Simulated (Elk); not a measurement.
Program: Elk.

```
tasks
  0
  110
  115

xctype
  20

rgkmax
  8.0

gmaxvr
  16.0

lmaxapw
  10

lmaxo
  7

lmaxi
  3

nrmtscf
  2.0

nempty
  8

epspot
  1e-06

epsengy
  1e-05

maxscl
  120

hmaxvr
  6.0

lradstp
  4

swidth
  0.003

tforce
  .true.

ptnucl
  .false.

sppath
  './'

avec
  0.00000000000 6.01436377914 6.01436377914
  6.01436377914 0.00000000000 6.01436377914
  6.01436377914 6.01436377914 0.00000000000

atoms
  2
  'Ga.in'
  1
  0.750000000000 0.750000000000 0.750000000000   0.000 0.000 0.000
  'Bi.in'
  1
  0.000000000000 0.000000000000 0.000000000000   0.000 0.000 0.000

ngridk
  9 9 9
```

Q: Will this run converge, and how?

A: It did not converge: it stopped after 120 loops. The potential change stalls around 9 × 10⁻⁵ from about step 10 on.

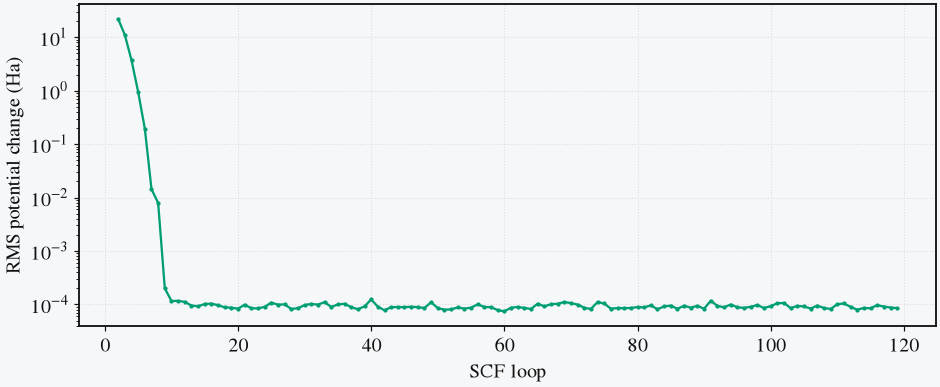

SCF loops of a calculation: RMS potential change. The target for the potential change is 10⁻⁶ Ha, and the program also tests an averaged energy change.

The Elk run behind this (2 atoms in its input) lasted 13 min of wall time on one thread (processor not recorded).
